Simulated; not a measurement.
# Run report: MgBNH2, single-point calculation

System: MgBNH2.
Method: RKS PBE-D4/def2-TZVPP.

The geometry comes from this level: PBE0-D4/def2-TZVP.

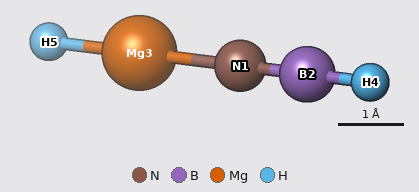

Fig. 1: The input geometry (ball-and-stick view, seen at a tilt; atoms are numbered from 1 in the order of the input). Sticks mark near contacts. Bond lengths as drawn: B–H 1.17 Å, B–N 1.25 Å, H–Mg 1.69 Å and Mg–N 1.89 Å.

Input file:
```yaml
crystal:
  periodic: [false, false, false]
  atoms:
    - {symbol: N, position_ang: [0.142082, 0.509643, 0.519924]}
    - {symbol: B, position_ang: [-0.555885, -0.248192, 1.233278]}
    - {symbol: Mg, position_ang: [1.192393, 1.649633, -0.554306]}
    - {symbol: H, position_ang: [-1.210187, -0.958494, 1.902251]}
    - {symbol: H, position_ang: [2.134829, 2.670720, -1.521642]}
basis:
  gaussian: {orbitals: def2-TZVPP}
hamiltonian: {xc: pbe, dispersion: d4}
```

Machine: 2 threads of Arm Neoverse V2, 23 GiB of memory available, shared host.

Launch command:
```bash
dft run in.yaml --threads 2 --pin off --events-out ev --progress --plain --max-ram 4352MiB
```

What the program printed:
```
Functional definition: PBE
  name "PBE"
  cite "Perdew, Burke & Ernzerhof, Phys. Rev. Lett. 77, 3865 (1996) doi:10.1103/PhysRevLett.77.3865"
  parent pbe
  parameter kappa = 0.804
  parameter beta = 0.06672455060314922
  exchange = pbe_x(kappa = kappa, mu = beta*pi^2/3)
  correlation = pbe_c(beta = beta)
730 factors; their error is unknown
mean field evaluation 1: about -7624.6453 eV, gradient 8.0e1 eV
mean field evaluation 2: about -7547.8940 eV, gradient 1.5e2 eV
mean field evaluation 4: about -7636.8878 eV, gradient 1.9e1 eV
mean field evaluation 8: about -7638.0962 eV, gradient 2.1e-1 eV
mean field evaluation 16: about -7638.0864 eV, gradient 1.0e-4 eV
mean field -7638.08643540 eV, -280.6944992201 hartree, gradient 2.3e-5 eV, S^2 0.000000; 0 other end points of the search recorded, 0 dependent functions left out
reference -7638.08648400 eV, -280.6945010060 hartree; 13, 13 occupied and 109, 109 virtual orbitals, 730 factors
Total energy: -7638.15790098 eV, -280.6971255316 hartree
```

Summary:

```csv
quantity,value
outcome,converged
total energy,−7638.1579 eV
mean-field energy,−7638.0865 eV
dispersion energy,−0.0714 eV
SCF solution under orbital rotations,stable
wall time,0.85 s (CPU time 1.6 s)
peak memory,0.12 GiB
```
